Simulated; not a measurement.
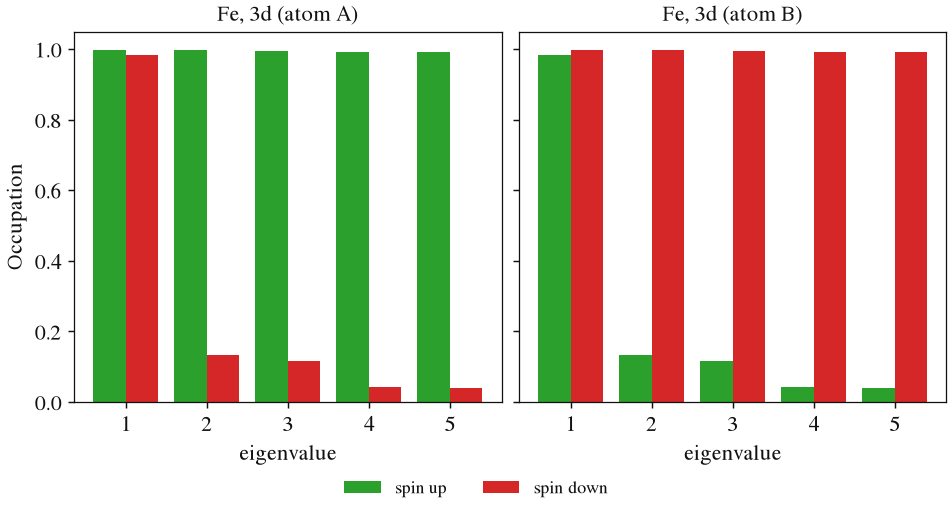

Eigenvalues of the local occupation matrix of the d shell, one panel for each unlike atom (Löwdin-orthogonalised atomic projectors).

System: FeO, space group Fm-3m, 4 atoms in the cell, FeO type.

```cif
data_structure
_symmetry_space_group_name_H-M 'Fm-3m'
_symmetry_Int_Tables_number 225
_cell_length_a 4.3108
_cell_length_b 4.3108
_cell_length_c 4.3108
_cell_angle_alpha 90.000
_cell_angle_beta 90.000
_cell_angle_gamma 90.000
_cell_volume 80.11
loop_
_atom_site_label
_atom_site_type_symbol
_atom_site_symmetry_multiplicity
_atom_site_Wyckoff_symbol
_atom_site_fract_x
_atom_site_fract_y
_atom_site_fract_z
_atom_site_occupancy
Fe1 Fe 4 a 0.00000 0.00000 0.00000 1
O1 O 4 b 0.00000 0.00000 0.50000 1
```

Level of theory: DFT PBE+U, scalar-relativistic, plane waves, PAW, Ueff = 4 eV on Fe d, spin-polarised, 10×10×10 k mesh, 420 eV cutoff, Gaussian smearing of 0.05 eV.

Q: How many states of the shell are filled, counting eigenvalues over 0.6?

A: Counting eigenvalues over 0.6 as filled, Fe (atom A) has 6 filled d states (d⁶), 5 up and 1 down, high spin; the eigenvalues sum to 6.3; Fe (atom B) has 6 filled d states (d⁶), 1 up and 5 down, high spin; the eigenvalues sum to 6.3. The small eigenvalues come from mixing with neighbours' orbitals.

The atoms aren't at rest in this cell (largest force 0.5 eV/Å), so the relaxed material can differ. The cell is at 11 GPa in this functional. Open shells can settle in several states, and this one need not be the lowest.

Cost: the run behind this (4 atoms in its input, 2 SCF iterations) needed 57 s (wall time) on 4 threads of Intel Xeon 6975P-C (Granite Rapids), with a peak memory of 2.2 GiB. The command was `dft run input.yaml --threads 4 --pin off --max-ram 9216MiB --backend cpu --events-out ev --progress --plain --runs-dir out`. The host was shared with other jobs. The program was a development build.
